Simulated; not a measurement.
# Neighbours in Ca, shell by shell

Ca in the cubic space group Pm3̄m, a = 3.449 Å. The picture shows the structure after relaxing cell and atoms with PBEsol.

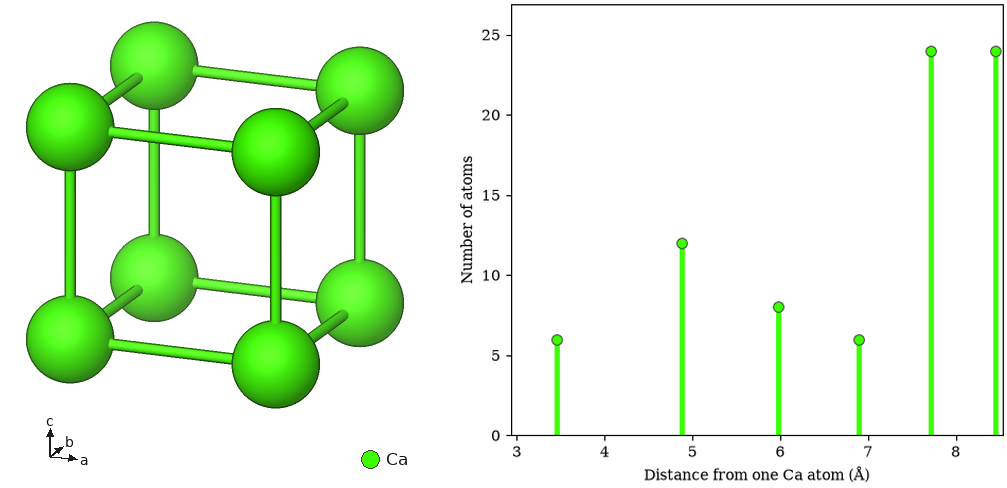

Counting outward from one Ca, the atoms come in shells: 6 Ca at 3.45 Å, 12 Ca at 4.88 Å, 8 Ca at 5.97 Å and 6 Ca at 6.90 Å. These are the distances at which a pair distribution function of the crystal peaks.

```
distance (Å)  element  atoms
       3.449       Ca      6
       4.877       Ca     12
       5.973       Ca      8
       6.897       Ca      6
       7.712       Ca     24
       8.448       Ca     24
```

Ca normally takes another structure (Fm3̄m).

The underlying crystal structure is not the ambient form of Ca, or its cell was measured under non-ambient conditions.

Run time: 1.8 s on 4 threads of Arm Neoverse V2, shared host (cell relaxation, PBEsol, Ca, 1 atom, k-mesh 12×12×12, cutoff 420 eV).
